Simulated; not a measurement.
HfBe2: geometry relaxation (part 1 of 2)

- system: HfBe2 (3 atoms in the cell)
- method: DFT, PBE, PAW with the program's default frozen-core files, scalar-relativistic, no spin polarisation

The structure derives from a Materials Project entry. It belongs to a series of runs on one base structure; here: cell and atoms relaxed, PAW files. Figures and captions count atoms from 1; the log counts them from 0 in places.

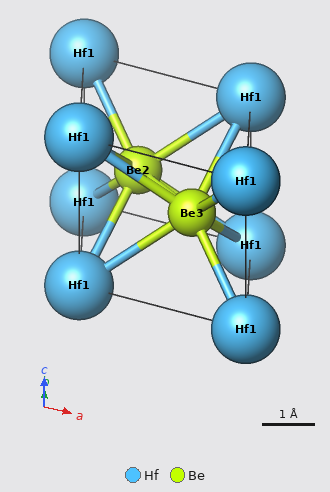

Figure 1. The structure as given in the input (ball-and-stick view of the cell of the calculation, seen at an oblique angle; atoms are numbered from 1 in the order of the input). Near neighbours in the crystal (not all of them lie inside the picture): Hf has 12 Be at 2.70 Å; Be has 3 Be at 2.18 Å and 6 Hf at 2.70 Å.

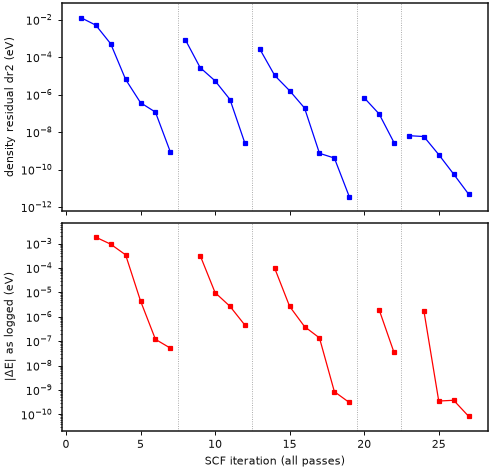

Figure 2. Convergence of the self-consistent field: density residual dr2 and size of the energy change against the SCF iteration. The dotted lines part the SCF passes of the relaxation: geometry steps, rejected trials and re-solves on a re-selected basis. The 5 passes take 3 to 7 iterations each, 27 in all.

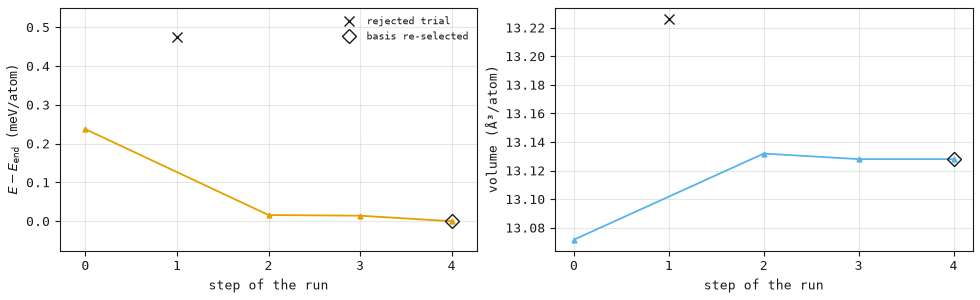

Figure 3. Progress of the relaxation, step by step (the first geometry is step 0 here and step 1 in the log).

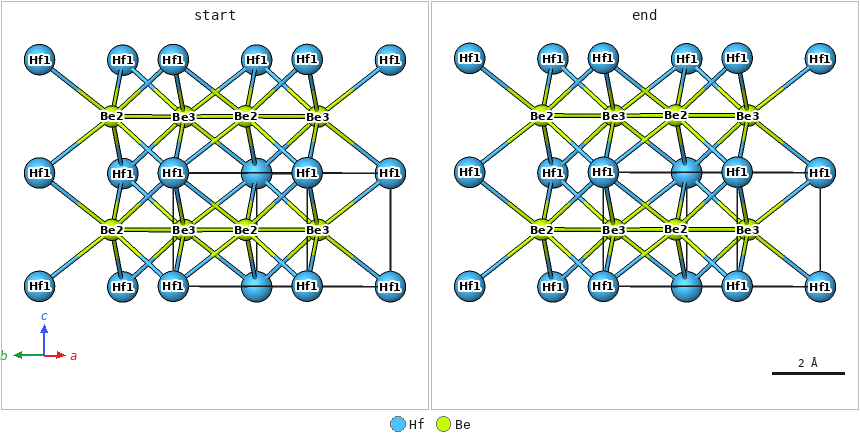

Figure 4. Before (left) and after (right) the relaxation, at one scale (ball-and-stick view of the cell of the calculation, repeated 1 × 2 × 2, seen at an oblique angle). After 3 geometry steps the energy has fallen by 0.2 meV per atom. All forces vanish by symmetry, so only the cell relaxes. The pressure goes from 0.56 to −0.01 GPa. The line search rejected the trial step at point 1 (counted from 0) and went back. The atoms keep their places relative to the cell (all moves are under 0.005 Å). The drawn cell changes as follows: a = b 3.780 → 3.777 Å (−0.1 %), c 3.170 → 3.188 Å (+0.6 %); the volume changes by +0.4 %. Among the contacts that change: Hf1–Be2 2.697 → 2.701 Å. The space group stays P6/mmm (No. 191). A last SCF at the same geometry on a re-selected plane-wave basis shifts the energy by next to nothing (0.0 meV per atom). (Atoms are counted from 1 in the order of the input.)

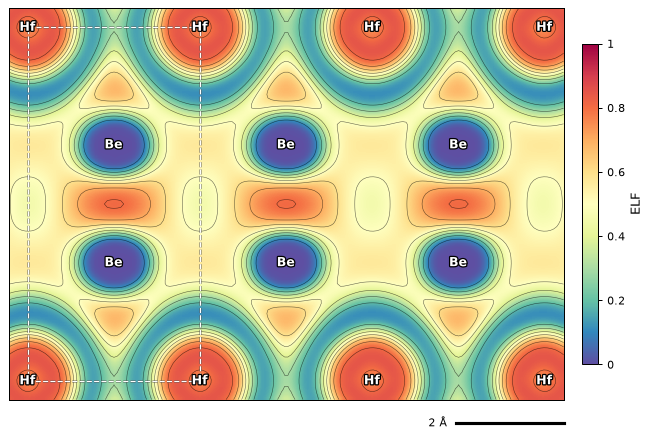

Figure 5. ELF on the (110) plane of the conventional cell. The plane passes through Hf and Be nuclei. Be–Be (2.18 Å): the ELF peaks at about 0.80 between the atoms (a shared electron pair). Hf–Be (2.70 Å): the ELF is about 0.20 at the midpoint (no shared electron pair). The strong features right at Hf lie inside the PAW spheres (semicore, d or f shells) and say nothing about bonding. The fields are those of the smooth PAW valence density.

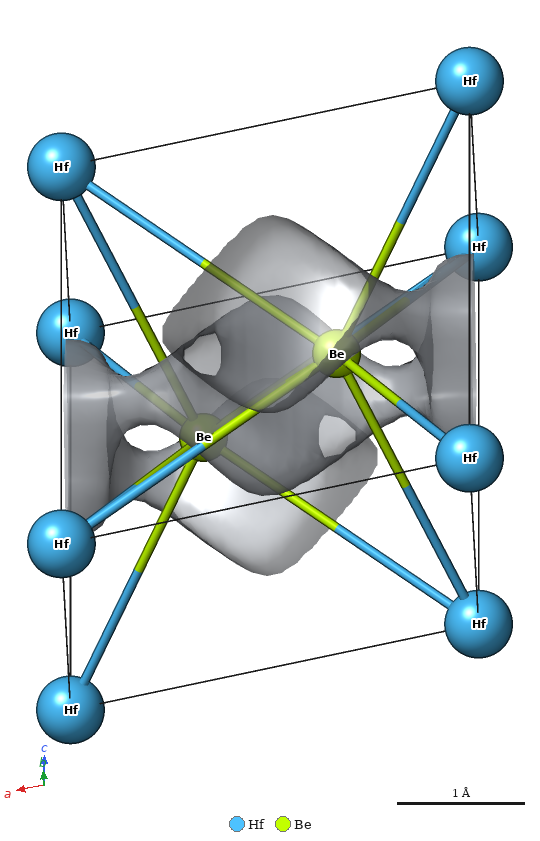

Figure 6. Isosurface of the electron localisation function at 0.65 (grey), seen at an oblique angle. Core shells and regions of very low density are left out. Sticks mark near contacts. The outline is the cell set on symmetry axes. Values along the shortest contacts: Hf–Be (2.70 Å): the ELF is about 0.20 at the midpoint; no shared electron pair.

The input and output of the run follow.

Input:
```yaml
crystal:
  lattice:
    - [3.7795013321, 0.0, 0.0]
    - [-1.889750666, 3.2731441672, 0.0]
    - [0.0, 0.0, 3.1699582]
  atoms:
    - { symbol: Hf, position: [0.0, 0.0, 0.0] }
    - { symbol: Be, position: [0.3333333333, 0.6666666667, 0.5] }
    - { symbol: Be, position: [0.6666666667, 0.3333333333, 0.5] }
kpoints:
  mp_grid: { grid: [11, 11, 11] }
scf:
  occupations: { method: fermi_dirac, width: 0.05 }
hamiltonian:
  xc: pbe
  pseudopotentials: { kind: paw }
output:
  forces: true
  stress: true
  write_density: true
  write_potential: true
  elf: true
  volumetric_format: npy
relax:
  f_tol: 0.005
  max_steps: 50
  cell: {}
```

Run as:
```bash
dft run input.yaml --threads 1 --pin off --max-ram 3072MiB --backend cpu --events-out ev --progress --plain --runs-dir out
```

What the program printed:
```
Engine: dft, aarch64-unknown-linux-gnu
Pseudopotentials: kind: paw
Pseudopotential: Hf, paw, valence charge 26, recommended cutoff 420 eV (normal), Hf.paw
Pseudopotential: Be, paw, valence charge 2, recommended cutoff 420 eV (normal), Be.paw
Functional definition: PBE
  parameter kappa = 0.804
  parameter beta = 0.06672455060314922
  exchange = pbe_x(kappa = kappa, mu = beta*pi^2/3)
  correlation = pbe_c(beta = beta)
Crystal: 3 atoms, lattice volume = 39.215 Å³
Basis set: ecut = 420 eV, 767 PW (Γ), exchange–correlation on 54×54×48 points (8 copies of the dense FFT grid, shifted against one another)
Bands: 19, of which v1, the nominal top of the filled ones, is band 15 counted from 1 (14 counted from 0)
Symmetry: 24 space group operations
Space group: P6/mmm (ITA 191), of the structure as read, at distance tolerance 3.4e-5 Å
k-points: 96 of 1331
Non-local potential: Hf, projectors of the file, l = 0: 3, l = 1: 2, l = 2: 2, l = 3: 3
Non-local potential: Be, projectors of the file, l = 0: 2, l = 1: 2, l = 2: 1
PAW form: soft (Blöchl's): semilocal exchange-correlation on the pseudo side does not see the compensation charge
PAW one-centre angular grid: Hf, 590 points (default); XC on 64 Gauss nodes
PAW one-centre angular grid: Be, 110 points (default); XC on 64 Gauss nodes
Initial density: superposition of atomic densities (neutral atoms: chi_scale 0, normalization atom), corrected by the library's trained network
Initial wavefunctions: pseudopotential atomic-orbital guess
Functional: x = pbe(κ = 0.804, μ = 0.2195149727645171), c = pbe(β = 0.06672455060314922)
SCF iter   1: F=—  HF=-15907.405948 eV  |F-HF|=—  |Δ(HF+E_count)|=         —  Δρ=5.19e-3  dr2=1.29e-2  ethr=1.77e-3  ⟨swp⟩=5.2  Hψ=7896  notcnv=0
preconditioner: auto → none  [metal: Δε(μ)=0.015 eV  Ē_g=16.302 eV  σ=0.050 eV  W_gap=0.07  n_scr=8 (ndim 8)  ℏωp=31.4 eV  f_vac=0.000  D(μ)=1.92/eV (n_scr^D=20)  sad-step TF]
SCF iter   2: F=—  HF=-15907.404122 eV  |F-HF|=—  |Δ(HF+E_count)|=   1.83e-3  Δρ=3.22e-3  dr2=5.12e-3  ethr=4.29e-5  ⟨swp⟩=1.0  Hψ=2593  notcnv=0
SCF iter   3: F=—  HF=-15907.403175 eV  |F-HF|=—  |Δ(HF+E_count)|=   9.46e-4  Δρ=8.96e-4  dr2=5.18e-4  ethr=1.71e-5  ⟨swp⟩=2.1  Hψ=2999  notcnv=0  defer=1
SCF iter   4: F=—  HF=-15907.402830 eV  |F-HF|=—  |Δ(HF+E_count)|=   3.45e-4  Δρ=2.00e-4  dr2=6.49e-6  ethr=1.73e-6  ⟨swp⟩=2.0  Hψ=3265  notcnv=0
SCF iter   5: F=—  HF=-15907.402826 eV  |F-HF|=—  |Δ(HF+E_count)|=   4.47e-6  Δρ=3.20e-5  dr2=3.71e-7  ethr=2.16e-8  ⟨swp⟩=2.0  Hψ=2894  notcnv=0
SCF iter   6: F=—  HF=-15907.402826 eV  |F-HF|=—  |Δ(HF+E_count)|=   1.19e-7  Δρ=1.27e-5  dr2=1.16e-7  ethr=3.33e-10  ⟨swp⟩=8.1  Hψ=12443  notcnv=0
SCF iter   7: F=-15907.402826 eV  HF=-15907.402826 eV  |F-HF|=1.98e-10  |Δ(HF+E_count)|=   5.19e-8  Δρ=2.81e-6  dr2=8.67e-10  ethr=3.33e-10  ⟨swp⟩=7.7  Hψ=10859  notcnv=0
SCF 1 converged in 7 iterations: F = -15907.402826 eV  dr2 = 8.67e-10
  greatest PAW one-centre occupation: 0.998 electrons in one spin orbital (limit 2), on the Hf atom at site 0 (counted from 0), in its partial waves of l = 0
relax step   1: F+E_penalty+E_count = -15907.40282557 eV  Δ(F+E_penalty+E_count) = +0.000e0 eV  max|allowed force component| = 4.009e-17 eV/Å  Δτ_max = 0.0000 Å  P = +0.564 GPa  Ω = 39.215 Å³  (7 SCF iters, dr2 threshold 1.00e-7 eV, accepted)
Crystal: 3 atoms, lattice volume = 39.679 Å³
Basis set: ecut = 420 eV, 791 PW (Γ), exchange–correlation on 54×54×48 points (8 copies of the dense FFT grid, shifted against one another)
Initial density: handed on by an earlier stage of this run
Initial wavefunctions: those handed on with the density
iter 1 solved again at ethr=2.60e-6 eV; its pass at ethr=3.10e-3 eV (dr2=7.81e-4 eV) is discarded
SCF iter   1: F=—  HF=-15907.402449 eV  |F-HF|=—  |Δ(HF+E_count)|=         —  Δρ=1.06e-3  dr2=8.71e-4  ethr=2.60e-6  ⟨swp⟩=1.9  Hψ=10098  notcnv=0
preconditioner: auto → none  [metal: Δε(μ)=0.008 eV  Ē_g=16.289 eV  σ=0.050 eV  W_gap=0.04  n_scr=8 (ndim 8)  ℏωp=31.2 eV  f_vac=0.000  D(μ)=1.90/eV (n_scr^D=20)]
SCF iter   2: F=—  HF=-15907.402125 eV  |F-HF|=—  |Δ(HF+E_count)|=   3.24e-4  Δρ=2.56e-4  dr2=2.76e-5  ethr=2.60e-6  ⟨swp⟩=2.4  Hψ=2987  notcnv=0
SCF iter   3: F=—  HF=-15907.402116 eV  |F-HF|=—  |Δ(HF+E_count)|=   9.78e-6  Δρ=1.14e-4  dr2=5.44e-6  ethr=9.21e-8  ⟨swp⟩=2.0  Hψ=3137  notcnv=0
SCF iter   4: F=—  HF=-15907.402113 eV  |F-HF|=—  |Δ(HF+E_count)|=   2.68e-6  Δρ=5.99e-5  dr2=5.48e-7  ethr=1.81e-8  ⟨swp⟩=2.0  Hψ=3265  notcnv=0
SCF iter   5: F=-15907.402113 eV  HF=-15907.402113 eV  |F-HF|=2.04e-9  |Δ(HF+E_count)|=   4.54e-7  Δρ=3.84e-6  dr2=2.54e-9  ethr=1.00e-9  ⟨swp⟩=7.9  Hψ=12126  notcnv=0
SCF 2 converged in 5 iterations: F = -15907.402113 eV  dr2 = 2.54e-9
  Residual-converged pass: ⟨swp⟩=1.0  Hψ=2209  notcnv=0  max |occ|·‖R‖ = 7.0e-9 eV (tolerance 1.0e-8 eV)  dr2=2.54e-9  dr2_onsite=6.16e-10  max |Δocc| = 1.4e-10
relax step   2: F+E_penalty+E_count = -15907.40211339 eV  Δ(F+E_penalty+E_count) = +7.122e-4 eV  max|allowed force component| = 2.544e-17 eV/Å  Δτ_max = 0.0000 Å  P = -0.961 GPa  Ω = 39.679 Å³  energy of the carried Pulay correction = -1.289e-4 eV  (5 SCF iters, dr2 threshold 3.00e-7 eV, rejected (line search))
Crystal: 3 atoms, lattice volume = 39.396 Å³
iter 1 solved again at ethr=7.68e-7 eV; its pass at ethr=3.10e-3 eV (dr2=2.30e-4 eV) is discarded
SCF iter   1: F=—  HF=-15907.403589 eV  |F-HF|=—  |Δ(HF+E_count)|=         —  Δρ=6.00e-4  dr2=2.70e-4  ethr=7.68e-7  ⟨swp⟩=2.1  Hψ=10051  notcnv=0
preconditioner: auto → none  [metal: Δε(μ)=0.018 eV  Ē_g=16.275 eV  σ=0.050 eV  W_gap=0.09  n_scr=8 (ndim 8)  ℏωp=31.3 eV  f_vac=0.000  D(μ)=1.88/eV (n_scr^D=20)]
SCF iter   2: F=—  HF=-15907.403492 eV  |F-HF|=—  |Δ(HF+E_count)|=   9.70e-5  Δρ=1.52e-4  dr2=1.05e-5  ethr=7.68e-7  ⟨swp⟩=2.0  Hψ=3046  notcnv=0
SCF iter   3: F=—  HF=-15907.403490 eV  |F-HF|=—  |Δ(HF+E_count)|=   2.66e-6  Δρ=6.57e-5  dr2=1.62e-6  ethr=3.50e-8  ⟨swp⟩=2.0  Hψ=3108  notcnv=0
SCF iter   4: F=—  HF=-15907.403489 eV  |F-HF|=—  |Δ(HF+E_count)|=   3.95e-7  Δρ=3.36e-5  dr2=1.92e-7  ethr=5.38e-9  ⟨swp⟩=2.0  Hψ=3266  notcnv=0
SCF iter   5: F=—  HF=-15907.403490 eV  |F-HF|=—  |Δ(HF+E_count)|=   1.36e-7  Δρ=1.84e-6  dr2=7.36e-10  ethr=6.42e-10  ⟨swp⟩=2.1  Hψ=3250  notcnv=0
SCF iter   6: F=—  HF=-15907.403490 eV  |F-HF|=—  |Δ(HF+E_count)|=  8.51e-10  Δρ=9.21e-7  dr2=4.10e-10  ethr=1.00e-12  ⟨swp⟩=6.0  Hψ=9171  notcnv=0
SCF iter   7: F=-15907.403490 eV  HF=-15907.403490 eV  |F-HF|=3.64e-12  |Δ(HF+E_count)|=  3.06e-10  Δρ=1.49e-7  dr2=3.55e-12  ethr=1.00e-12  ⟨swp⟩=4.0  Hψ=9459  notcnv=0
SCF 3 converged in 7 iterations: F = -15907.403490 eV  dr2 = 3.55e-12
```

Time and hardware: the run behind this (3 atoms in its input) needed 20 s on one thread of Arm Neoverse V1, with a peak memory of 0.37 GiB. The host was shared with other jobs. The program was a development build.
